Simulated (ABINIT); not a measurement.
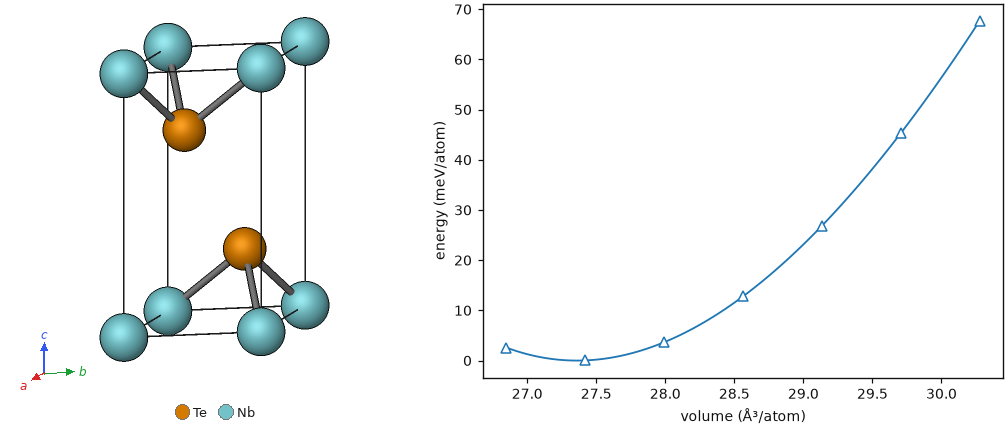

The picture above shows the energy against volume for NbTe₂, space group P-3m1 (No. 164). The conventional cell is drawn beside the plot.

The given structure:
```
CELL_PARAMETERS angstrom
3.72046 0.00000 0.00000
-1.86023 3.22202 0.00000
0.00000 0.00000 7.14827
ATOMIC_POSITIONS crystal
Te 0.33333 0.66667 0.25437
Te 0.66667 0.33333 0.74563
Nb 0.00000 0.00000 0.00000
```

Method: plane-wave DFT, no spin polarisation; energies at scaled volumes of the given cell, shape and fractions fixed, counted from the fit's minimum, third-order Birch-Murnaghan fit (ABINIT 10.8.3). Level: PBEsol.

k mesh 8×8×4; occupations Fermi–Dirac; smearing width 0.05 eV; potentials PseudoDojo NC SR PBEsol v0.4.1 standard; wave cutoff 1116 eV.

From this curve and the settings, what does the calculation give for the pressure at the same points?

The pressure falls from 1.62 GPa at volume 26.85 Å³/atom to −6.82 GPa at 30.28 Å³/atom, and changes sign near 27.35 Å³/atom.

| volume (Å³/atom) | pressure (GPa) |
| --- | --- |
| 26.85 | 1.62 |
| 27.42 | −0.21 |
| 27.99 | −1.85 |
| 28.56 | −3.31 |
| 29.13 | −4.61 |
| 29.71 | −5.78 |
| 30.28 | −6.82 |

Note: pressures at fixed basis lie under the slope of the energies; shape and atomic fractions are frozen while scaling, which makes layered, chain and framework solids too stiff.

The PBEsol equation of state behind this (3 atoms in its input) took 52 min of wall time on one thread of Arm Neoverse N1. Launch command: `abinit run.abi > log 2>&1`. The host was shared with other jobs, which can slow a run.
